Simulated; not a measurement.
**Geometry relaxation of Cu$_{12}$C (part 1 of 2)**

Cu$_{12}$C (slab, 13 atoms in the cell), computed with DFT LDA, scalar-relativistic, plane waves, PAW, no spin polarisation.

The structure derives from an entry of the Crystallography Open Database. The input holds or restrains some coordinates. Forces given for the steps count only the free coordinates. Figures and captions count atoms from 1; the log counts them from 0 in places.

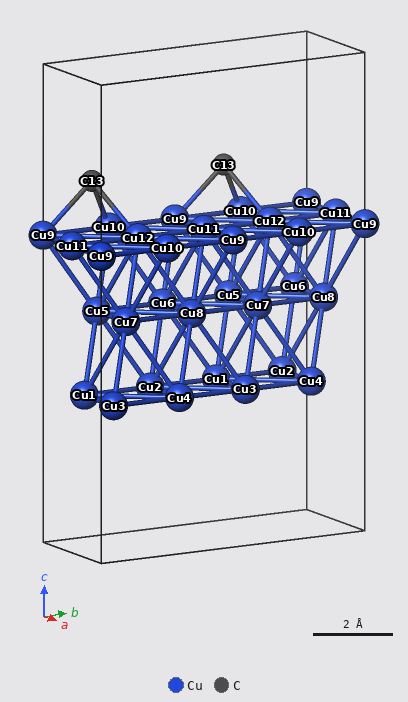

Figure 1. The structure as given in the input (ball-and-stick view of the 1 × 2 repeat of the cell, with the vacuum cut short, seen slightly off an axis; atoms are numbered from 1 in the order of the input). An atom can appear more than once, as a periodic image.

Key numbers

- outcome: converged under the restraints of the input
- electrons treated: 232
- free energy: −78903.1802 eV
- work function, top face: 6.10 eV
- work function, bottom face: 5.17 eV
- Fermi energy: 2.122 eV
- gap on the k-point mesh: none (metallic)
- final volume: 418.21 Å³
- work function (upper face): 6.10 eV
- largest force (length of the vector) at the end, held atoms and coordinates included: 2.764 eV/Å
- hardware: 4 threads of Arm Neoverse N1, 98 GiB of memory available, shared host
- wall time: 4.5 min (CPU time 18 min)
- peak memory: 1.8 GiB

Remarks

Warnings of the run: the exchange-correlation potential is rough where the density is thin.

The input
```yaml
crystal:
  lattice:
    - [4.9761055516, 0.0, 0.0]
    - [-2.4880527758, 4.3094338196, 0.0]
    - [0.0, 0.0, 19.5024151607]
  atoms:
    - { symbol: Cu, position: [0.3333333333, 0.1666666667, 0.2051028022] }
    - { symbol: Cu, position: [0.3333333333, 0.6666666667, 0.2051028022] }
    - { symbol: Cu, position: [0.8333333333, 0.1666666667, 0.2051028022] }
    - { symbol: Cu, position: [0.8333333333, 0.6666666667, 0.2051028022] }
    - { symbol: Cu, position: [0.1666666667, 0.3333333333, 0.3077257135] }
    - { symbol: Cu, position: [0.1666666667, 0.8333333333, 0.3077257135] }
    - { symbol: Cu, position: [0.6666666667, 0.3333333333, 0.3077257135] }
    - { symbol: Cu, position: [0.6666666667, 0.8333333333, 0.3077257135] }
    - { symbol: Cu, position: [0.0, 0.0, 0.4103294435] }
    - { symbol: Cu, position: [0.0, 0.5, 0.4103294435] }
    - { symbol: Cu, position: [0.5, 0.0, 0.4103294435] }
    - { symbol: Cu, position: [0.5, 0.5, 0.4103294435] }
    - { symbol: C, position: [0.0833333333, 0.3333333333, 0.4770491461] }
basis:
  ecutwfc: 420
kpoints:
  mp_grid: { grid: [6, 6, 1] }
hamiltonian:
  xc: lda
scf:
  occupations: { method: gaussian, width: 0.1 }
output:
  forces: true
  eigenvalues: true
  write_density: true
  write_potential: true
  elf: true
  volumetric_format: npy
relax:
  adjacent_minimum: "off"
  f_tol: 0.025
  max_steps: 16
  constraints:
    - { sites: [0, 1, 2, 3, 4, 5, 6, 7, 8, 9, 10, 11] }
    - { sites: [12], fix: xy }
efield:
  axis: 3
  dipole_correction: true
  ramp_width: 0.04
```

Launched with:
```bash
dft run input.yaml --threads 4 --pin off --max-ram 12288MiB --backend cpu --events-out ev --progress --plain --runs-dir out
```

Output
```
Engine: dft, aarch64-unknown-linux-gnu
Pseudopotentials: kind: paw
Pseudopotential: Cu, paw, valence charge 19, recommended cutoff 420 eV (normal), Cu.paw
Pseudopotential: C, paw, valence charge 4, recommended cutoff 420 eV (normal), C.paw
Functional definition: SPW92
  exchange = slater_x
  correlation = pw_c
Crystal: 13 atoms, lattice volume = 418.214 Å³
Basis set: ecut = 420 eV, 8195 PW (Γ)
Bands: 140, of which v1, the nominal top of the filled ones, is band 116 counted from 1 (115 counted from 0)
Symmetry: 1 space group operations
Space group: P1 (ITA 1), of the structure as read, at distance tolerance 7.5e-5 Å
k-points: 20 of 36 (time reversal used)
Non-local potential: Cu, projectors of the file, l = 0: 3, l = 1: 2, l = 2: 3, l = 3: 1
Non-local potential: C, projectors of the file, l = 0: 2, l = 1: 2, l = 2: 1
PAW form: soft (Blöchl's): semilocal exchange-correlation on the pseudo side does not see the compensation charge
PAW frozen core: Cu, regenerated for the run's functional, and the local potential with it (the file was generated under x = pbe(κ = 0.804, μ = 0.2195149727645171), c = pbe(β = 0.06672455060314922))
PAW frozen core: C, regenerated for the run's functional, and the local potential with it (the file was generated under x = pbe(κ = 0.804, μ = 0.2195149727645171), c = pbe(β = 0.06672455060314922))
PAW one-centre angular grid: Cu, 590 points (default); XC on 64 Gauss nodes
PAW one-centre angular grid: C, 110 points (default); XC on 64 Gauss nodes
Initial density: superposition of atomic densities (neutral atoms: chi_scale 0, normalization atom), corrected by the library's trained network
Initial wavefunctions: pseudopotential atomic-orbital guess
Functional: x = slater, c = lda
SCF iter   1: F=—  HF=-78903.260383 eV  |F-HF|=—  |Δ(HF+E_count)|=         —  Δρ=1.28e-2  dr2=4.89e-1  ethr=1.77e-3  p=-0.130 e·Å  D=-5.60e-2 V/Å  ΔV_dip=1.09 eV  dr2_dipole=4.66e-2  V_vac-E_F(+/−)=5.92/4.83 eV  ⟨swp⟩=7.8  Hψ=12378  notcnv=0  defer=182
efield: sawtooth ramp at fractional position 0.8211 (placed from the atoms, in the widest stretch of the axis that holds none; the zero of the levels goes with the place), width 0.0400; the density the first Hamiltonian is built on has a dipole p = -0.130 e·Å; the dipole correction subtracts the counter field D = -5.60e-2 V/Å, which shifts the + side's vacuum level by +1.09 eV against the − side's; the planar-averaged density in the ramp window peaks in size at 6.8e-5 e/Å³
preconditioner: auto → LDOS  [insulator: Δε(μ)=0.208 eV  Ē_g=8.671 eV  σ=0.100 eV  W_gap=0.76  n_scr=92 (ndim 8)  ℏωp=21.2 eV  f_vac=0.614  D(μ)=1.47/eV (n_scr^D=4)  ε∞_Penn≈7.0  β→1.0]
SCF iter   2: F=—  HF=-78904.140026 eV  |F-HF|=—  |Δ(HF+E_count)|=   8.80e-1  Δρ=3.77e-2  dr2=4.10e0  ethr=2.11e-4  p=-0.031 e·Å  D=-1.36e-2 V/Å  ΔV_dip=0.26 eV  dr2_dipole=1.94e-1  V_vac-E_F(+/−)=6.32/6.06 eV  ⟨swp⟩=3.0  Hψ=7108  notcnv=0  defer=335  recentre
SCF iter   3: F=—  HF=-78903.176020 eV  |F-HF|=—  |Δ(HF+E_count)|=   9.64e-1  Δρ=5.31e-3  dr2=5.96e-2  ethr=2.11e-4  p=-0.111 e·Å  D=-4.82e-2 V/Å  ΔV_dip=0.94 eV  dr2_dipole=4.93e-4  V_vac-E_F(+/−)=6.07/5.13 eV  ⟨swp⟩=3.1  Hψ=6059  notcnv=0  defer=335
SCF iter   4: F=—  HF=-78903.163268 eV  |F-HF|=—  |Δ(HF+E_count)|=   1.28e-2  Δρ=1.78e-3  dr2=2.20e-2  ethr=2.57e-5  p=-0.117 e·Å  D=-5.05e-2 V/Å  ΔV_dip=0.99 eV  dr2_dipole=6.05e-3  V_vac-E_F(+/−)=6.11/5.13 eV  ⟨swp⟩=2.5  Hψ=5041  notcnv=0  defer=333
SCF iter   5: F=—  HF=-78903.162342 eV  |F-HF|=—  |Δ(HF+E_count)|=   9.25e-4  Δρ=6.30e-4  dr2=1.76e-3  ethr=9.47e-6  p=-0.114 e·Å  D=-4.94e-2 V/Å  ΔV_dip=0.96 eV  dr2_dipole=1.35e-5  V_vac-E_F(+/−)=6.12/5.15 eV  ⟨swp⟩=2.1  Hψ=3498  notcnv=0  defer=333
SCF iter   6: F=—  HF=-78903.162141 eV  |F-HF|=—  |Δ(HF+E_count)|=   2.02e-4  Δρ=2.96e-4  dr2=2.52e-4  ethr=7.57e-7  p=-0.115 e·Å  D=-4.97e-2 V/Å  ΔV_dip=0.97 eV  dr2_dipole=2.64e-6  V_vac-E_F(+/−)=6.13/5.16 eV  ⟨swp⟩=2.6  Hψ=3886  notcnv=0  defer=333
SCF iter   7: F=—  HF=-78903.162152 eV  |F-HF|=—  |Δ(HF+E_count)|=   1.14e-5  Δρ=1.51e-4  dr2=6.75e-5  ethr=1.09e-7  p=-0.115 e·Å  D=-4.99e-2 V/Å  ΔV_dip=0.97 eV  dr2_dipole=4.49e-7  V_vac-E_F(+/−)=6.14/5.16 eV  ⟨swp⟩=2.8  Hψ=4202  notcnv=0  defer=333
SCF iter   8: F=-78903.162150 eV  HF=-78903.162154 eV  |F-HF|=4.31e-6  |Δ(HF+E_count)|=   2.23e-6  Δρ=6.59e-5  dr2=1.15e-5  ethr=6.73e-9  p=-0.116 e·Å  D=-5.00e-2 V/Å  ΔV_dip=0.97 eV  dr2_dipole=9.28e-8  V_vac-E_F(+/−)=6.14/5.16 eV  ⟨swp⟩=24.6  Hψ=32135  notcnv=0
SCF 1 converged in 8 iterations: F = -78903.162150 eV  dr2 = 1.15e-5
  greatest PAW one-centre occupation: 1.000 electrons in one spin orbital (limit 2), on the Cu atom at site 10 (counted from 0), in its partial waves of l = 0
relax step   1: F+E_penalty+E_count = -78903.16215000 eV  Δ(F+E_penalty+E_count) = +0.000e0 eV  max|allowed force component| = 7.914e-1 eV/Å  Δτ_max = 0.0000 Å  (8 SCF iters, dr2 threshold 1.56e-5 eV, accepted)
Initial density: handed on by an earlier stage of this run
Initial wavefunctions: those handed on with the density
iter 1 solved again at ethr=1.44e-6 eV; its pass at ethr=3.10e-3 eV (dr2=3.34e-3 eV) is discarded
SCF iter   1: F=—  HF=-78903.172882 eV  |F-HF|=—  |Δ(HF+E_count)|=         —  Δρ=7.97e-4  dr2=3.40e-3  ethr=1.44e-6  p=-0.116 e·Å  D=-5.00e-2 V/Å  ΔV_dip=0.97 eV  dr2_dipole=1.27e-4  V_vac-E_F(+/−)=6.14/5.16 eV  ⟨swp⟩=2.0  Hψ=7954  notcnv=0  defer=226
efield: sawtooth ramp at fractional position 0.8211 (handed on by an earlier solve), width 0.0400; the density the first Hamiltonian is built on has a dipole p = -0.116 e·Å; the dipole correction subtracts the counter field D = -5.00e-2 V/Å, which shifts the + side's vacuum level by +0.97 eV against the − side's; the planar-averaged density in the ramp window peaks in size at 7.5e-6 e/Å³
preconditioner: auto → LDOS  [insulator: Δε(μ)=0.235 eV  Ē_g=8.833 eV  σ=0.100 eV  W_gap=0.82  n_scr=92 (ndim 8)  ℏωp=21.2 eV  f_vac=0.615  D(μ)=1.46/eV (n_scr^D=4)  ε∞_Penn≈6.7  β→1.0]
SCF iter   2: F=—  HF=-78903.173326 eV  |F-HF|=—  |Δ(HF+E_count)|=   4.44e-4  Δρ=1.28e-3  dr2=7.62e-3  ethr=1.44e-6  p=-0.114 e·Å  D=-4.93e-2 V/Å  ΔV_dip=0.96 eV  dr2_dipole=3.56e-4  V_vac-E_F(+/−)=6.13/5.17 eV  ⟨swp⟩=3.0  Hψ=4979  notcnv=0  defer=226  recentre
SCF iter   3: F=—  HF=-78903.172482 eV  |F-HF|=—  |Δ(HF+E_count)|=   8.44e-4  Δρ=5.09e-4  dr2=8.77e-4  ethr=1.44e-6  p=-0.114 e·Å  D=-4.92e-2 V/Å  ΔV_dip=0.96 eV  dr2_dipole=2.72e-5  V_vac-E_F(+/−)=6.12/5.16 eV  ⟨swp⟩=2.0  Hψ=4787  notcnv=0  defer=226
SCF iter   4: F=—  HF=-78903.172354 eV  |F-HF|=—  |Δ(HF+E_count)|=   1.28e-4  Δρ=1.26e-4  dr2=4.89e-5  ethr=3.78e-7  p=-0.114 e·Å  D=-4.91e-2 V/Å  ΔV_dip=0.96 eV  dr2_dipole=3.47e-7  V_vac-E_F(+/−)=6.12/5.17 eV  ⟨swp⟩=2.3  Hψ=3827  notcnv=0  defer=226
SCF iter   5: F=-78903.172343 eV  HF=-78903.172349 eV  |F-HF|=5.82e-6  |Δ(HF+E_count)|=   5.37e-6  Δρ=5.68e-5  dr2=8.73e-6  ethr=1.69e-8  p=-0.114 e·Å  D=-4.91e-2 V/Å  ΔV_dip=0.96 eV  dr2_dipole=2.00e-7  V_vac-E_F(+/−)=6.12/5.17 eV  ⟨swp⟩=20.6  Hψ=32201  notcnv=0
SCF 2 converged in 5 iterations: F = -78903.172343 eV  dr2 = 8.73e-6
relax step   2: F+E_penalty+E_count = -78903.17234273 eV  Δ(F+E_penalty+E_count) = -1.019e-2 eV  max|allowed force component| = 5.293e-1 eV/Å  Δτ_max = 0.0154 Å  (5 SCF iters, dr2 threshold 3.91e-5 eV, accepted)
SCF iter   1: F=—  HF=-78903.182445 eV  |F-HF|=—  |Δ(HF+E_count)|=         —  Δρ=1.55e-3  dr2=1.26e-2  ethr=5.73e-5  p=-0.114 e·Å  D=-4.91e-2 V/Å  ΔV_dip=0.96 eV  dr2_dipole=2.88e-4  V_vac-E_F(+/−)=6.13/5.17 eV  ⟨swp⟩=2.0  Hψ=4880  notcnv=0  defer=334
efield: sawtooth ramp at fractional position 0.8211 (handed on by an earlier solve), width 0.0400; the density the first Hamiltonian is built on has a dipole p = -0.114 e·Å; the dipole correction subtracts the counter field D = -4.91e-2 V/Å, which shifts the + side's vacuum level by +0.96 eV against the − side's; the planar-averaged density in the ramp window peaks in size at 7.3e-6 e/Å³
preconditioner: auto → LDOS  [insulator: Δε(μ)=0.243 eV  Ē_g=8.853 eV  σ=0.100 eV  W_gap=0.82  n_scr=92 (ndim 8)  ℏωp=21.2 eV  f_vac=0.616  D(μ)=1.46/eV (n_scr^D=4)  ε∞_Penn≈6.7  β→1.0]
SCF iter   2: F=—  HF=-78903.183896 eV  |F-HF|=—  |Δ(HF+E_count)|=   1.45e-3  Δρ=2.43e-3  dr2=2.63e-2  ethr=5.43e-6  p=-0.108 e·Å  D=-4.69e-2 V/Å  ΔV_dip=0.91 eV  dr2_dipole=5.34e-4  V_vac-E_F(+/−)=6.10/5.18 eV  ⟨swp⟩=3.0  Hψ=6655  notcnv=0  defer=336
SCF iter   3: F=—  HF=-78903.181180 eV  |F-HF|=—  |Δ(HF+E_count)|=   2.72e-3  Δρ=1.44e-3  dr2=5.88e-3  ethr=5.43e-6  p=-0.107 e·Å  D=-4.63e-2 V/Å  ΔV_dip=0.90 eV  dr2_dipole=2.80e-6  V_vac-E_F(+/−)=6.07/5.17 eV  ⟨swp⟩=2.1  Hψ=4793  notcnv=0  defer=336
SCF iter   4: F=—  HF=-78903.180193 eV  |F-HF|=—  |Δ(HF+E_count)|=   9.87e-4  Δρ=2.61e-4  dr2=3.76e-4  ethr=2.53e-6  p=-0.108 e·Å  D=-4.69e-2 V/Å  ΔV_dip=0.91 eV  dr2_dipole=1.51e-5  V_vac-E_F(+/−)=6.09/5.17 eV  ⟨swp⟩=2.0  Hψ=4076  notcnv=0  defer=336
SCF iter   5: F=—  HF=-78903.180138 eV  |F-HF|=—  |Δ(HF+E_count)|=   5.54e-5  Δρ=1.30e-4  dr2=5.66e-5  ethr=1.62e-7  p=-0.109 e·Å  D=-4.72e-2 V/Å  ΔV_dip=0.92 eV  dr2_dipole=1.65e-6  V_vac-E_F(+/−)=6.09/5.17 eV  ⟨swp⟩=2.8  Hψ=4333  notcnv=0  defer=336
SCF iter   6: F=-78903.180135 eV  HF=-78903.180133 eV  |F-HF|=2.26e-6  |Δ(HF+E_count)|=   4.81e-6  Δρ=2.99e-5  dr2=1.92e-6  ethr=7.55e-9  p=-0.109 e·Å  D=-4.72e-2 V/Å  ΔV_dip=0.92 eV  dr2_dipole=6.56e-8  V_vac-E_F(+/−)=6.09/5.17 eV  ⟨swp⟩=21.6  Hψ=32173  notcnv=0
SCF 3 converged in 6 iterations: F = -78903.180135 eV  dr2 = 1.92e-6
relax step   3: F+E_penalty+E_count = -78903.18013536 eV  Δ(F+E_penalty+E_count) = -7.793e-3 eV  max|allowed force component| = 2.766e-2 eV/Å  Δτ_max = 0.0305 Å  (6 SCF iters, dr2 threshold 1.75e-5 eV, accepted)
SCF iter   1: F=—  HF=-78903.180222 eV  |F-HF|=—  |Δ(HF+E_count)|=         —  Δρ=8.69e-5  dr2=3.94e-5  ethr=1.52e-7  p=-0.109 e·Å  D=-4.72e-2 V/Å  ΔV_dip=0.92 eV  dr2_dipole=1.07e-6  V_vac-E_F(+/−)=6.09/5.17 eV  ⟨swp⟩=2.0  Hψ=4745  notcnv=0
efield: sawtooth ramp at fractional position 0.8211 (handed on by an earlier solve), width 0.0400; the density the first Hamiltonian is built on has a dipole p = -0.109 e·Å; the dipole correction subtracts the counter field D = -4.72e-2 V/Å, which shifts the + side's vacuum level by +0.92 eV against the − side's; the planar-averaged density in the ramp window peaks in size at 7.4e-6 e/Å³
preconditioner: auto → LDOS  [insulator: Δε(μ)=0.250 eV  Ē_g=8.853 eV  σ=0.100 eV  W_gap=0.82  n_scr=92 (ndim 8)  ℏωp=21.2 eV  f_vac=0.616  D(μ)=1.45/eV (n_scr^D=4)  ε∞_Penn≈6.7  β→1.0]
SCF iter   2: F=—  HF=-78903.180167 eV  |F-HF|=—  |Δ(HF+E_count)|=   5.57e-5  Δρ=1.41e-4  dr2=9.75e-5  ethr=1.70e-8  p=-0.109 e·Å  D=-4.72e-2 V/Å  ΔV_dip=0.92 eV  dr2_dipole=4.60e-6  V_vac-E_F(+/−)=6.09/5.17 eV  ⟨swp⟩=3.0  Hψ=6003  notcnv=0  recentre
SCF iter   3: F=—  HF=-78903.180158 eV  |F-HF|=—  |Δ(HF+E_count)|=   8.89e-6  Δρ=6.39e-5  dr2=1.18e-5  ethr=1.70e-8  p=-0.109 e·Å  D=-4.73e-2 V/Å  ΔV_dip=0.92 eV  dr2_dipole=3.60e-9  V_vac-E_F(+/−)=6.10/5.17 eV  ⟨swp⟩=2.2  Hψ=4789  notcnv=0
SCF iter   4: F=—  HF=-78903.180156 eV  |F-HF|=—  |Δ(HF+E_count)|=   1.82e-6  Δρ=1.53e-5  dr2=8.48e-7  ethr=5.07e-9  p=-0.109 e·Å  D=-4.73e-2 V/Å  ΔV_dip=0.92 eV  dr2_dipole=2.69e-8  V_vac-E_F(+/−)=6.10/5.17 eV  ⟨swp⟩=2.5  Hψ=4382  notcnv=0
SCF iter   5: F=-78903.180156 eV  HF=-78903.180156 eV  |F-HF|=7.03e-8  |Δ(HF+E_count)|=   1.21e-7  Δρ=5.03e-6  dr2=7.29e-8  ethr=4.31e-11  p=-0.109 e·Å  D=-4.73e-2 V/Å  ΔV_dip=0.92 eV  dr2_dipole=3.52e-11  V_vac-E_F(+/−)=6.10/5.17 eV  ⟨swp⟩=13.7  Hψ=25427  notcnv=0
SCF 4 converged in 5 iterations: F = -78903.180156 eV  dr2 = 7.29e-8
relax step   4: F+E_penalty+E_count = -78903.18015582 eV  Δ(F+E_penalty+E_count) = -2.046e-5 eV  max|allowed force component| = 3.345e-3 eV/Å  Δτ_max = 0.0016 Å  (5 SCF iters, accepted)
```

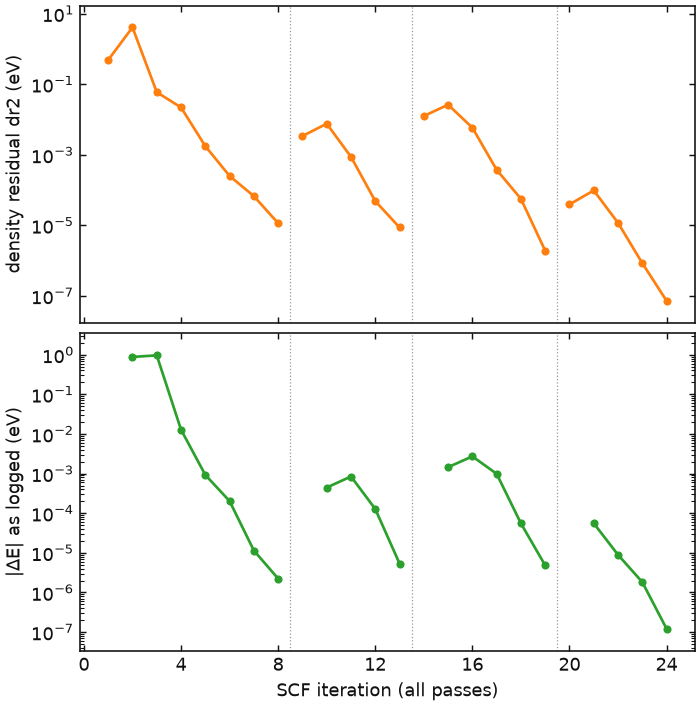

Figure 2. Convergence of the self-consistent field: density residual dr2 and size of the energy change against the SCF iteration. The dotted lines part the SCF passes of the relaxation: geometry steps, rejected trials and re-solves on a re-selected basis. The passes take 8, 5, 6 and 5 iterations.

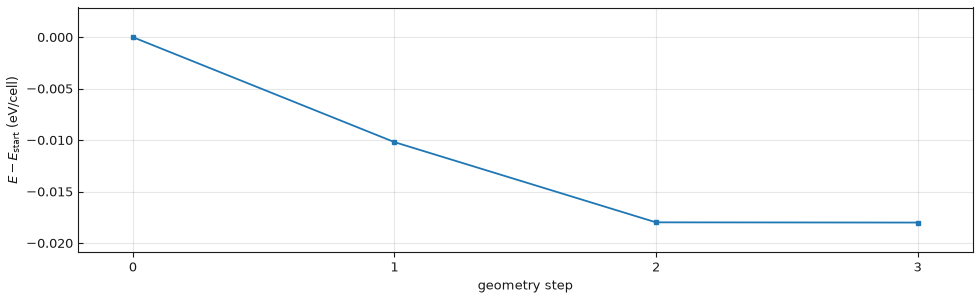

Figure 3. Progress of the restrained relaxation, step by step (the first geometry is step 0 here and step 1 in the log).

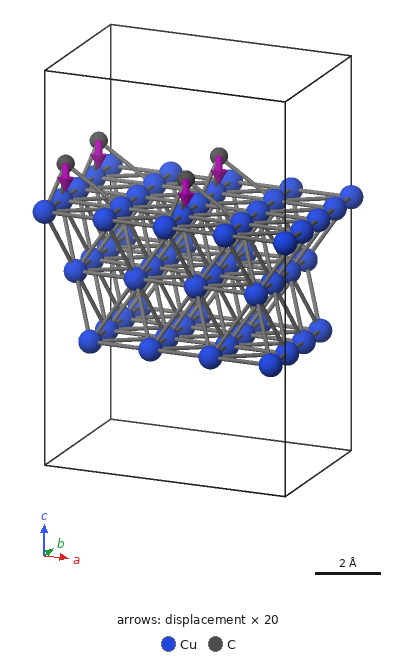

Figure 4. The starting structure with the displacements as pink arrows, magnified 20 times (ball-and-stick view of the 2 × 2 repeat of the cell, with the vacuum cut short, seen slightly off an axis). C13 moves most: 0.044 Å. Cu stays in place. The cell stays as it was. Among the contacts that change: Cu10–C13 1.702 → 1.668 Å, Cu9–C13 1.982 → 1.953 Å, Cu12–C13 2.227 → 2.202 Å. The energy falls by 18.0 meV per cell of the calculation in 3 geometry steps. Largest force component: 0.79 eV/Å at the start, 0.0033 eV/Å at the end. (Atoms are counted from 1 in the order of the input.)

```
WARN: The output density's exchange-correlation potential varies sharply where the density is thin. Do not read a vacuum level from v_tot or v_xc, or from such a field of the output density. On a cell that repeats whose density bears no net charge and no dipole along the vacuum's axis use v_es (v_loc + v_h of the components); under efield.dipole_correction with no amplitude use v_es + v_field, which holds any external_charges[].barrier, or the levels of the report's work_function block, which leave it out; under a non-zero efield.amplitude the vacuum is tilted and has no level; on a cell that repeats and bears such a dipole with no correction it is tilted too, and efield.dipole_correction with no amplitude gives each side of its ramp a level where efield: is served; in a cell that repeats whose density bears a net charge (total_charge, or a fill off its count) it is curved and has none; of a slab under crystal.periodic whose density bears no net charge use v_es, which has a level on each side, short of where the two are joined; of another it falls or rises all the way out and has none; of a slab beside external_charges read slab_vacuum_level instead, which it has where they leave it neutral. The grid or the basis barely resolves most such structure, and the values can differ between equally converged runs; as a rule a tighter scf.convergence.dr2_threshold does not remove it. Where the density itself ripples (under the LDA too) a higher basis.ecutwfc lessens it. The files hold the spikes' plane waves up to the density's cutoff. Files: v_tot_of_output_density and the like, and their columns of v_z.tsv (output.write_potential); v_xc_of_output_density and the like, and their columns of v_comp_z.tsv (output.write_potential_components). Measured: with its Gaussian average of σ = 0.25 Å subtracted twice, the exchange-correlation potential is over 0.1 eV at 770 of the grid points where the equally averaged density (valence and model cores) is under 1e-3 e/Å³, and 0.229 eV at the most among them, at an averaged density of 2.6e-5 e/Å³. The input density's (outcome.potential() and, of a run that writes arrays, v_tot and v_xc) is over 0.1 eV, so measured, at 777 points of its own thin density, 0.227 eV at the most. See output.write_potential in the manual, Limitations
SCF converged after 5 iterations
Free energy (F): -78903.180156 eV
Harris-Foulkes:  -78903.180156 eV  (|F-HF|=7.03e-8)
Internal energy: -78903.172918 eV  (E = F + TS)
E sigma→0 (E₀):  -78903.176537 eV
Entropy (-TS):   -0.007238 eV (-0.557 meV/atom)
Fermi energy:    2.121505 eV
Dipole field:    D = -0.047252 V/Å  (p = -0.109208 e·Å, saw-weighted, corrected)
Work function:   Φ+ = 6.0952 eV   Φ− = 5.1737 eV
Levels:          The Fermi level and band energies are counted from a zero that moves with the ramp; work functions are not
```
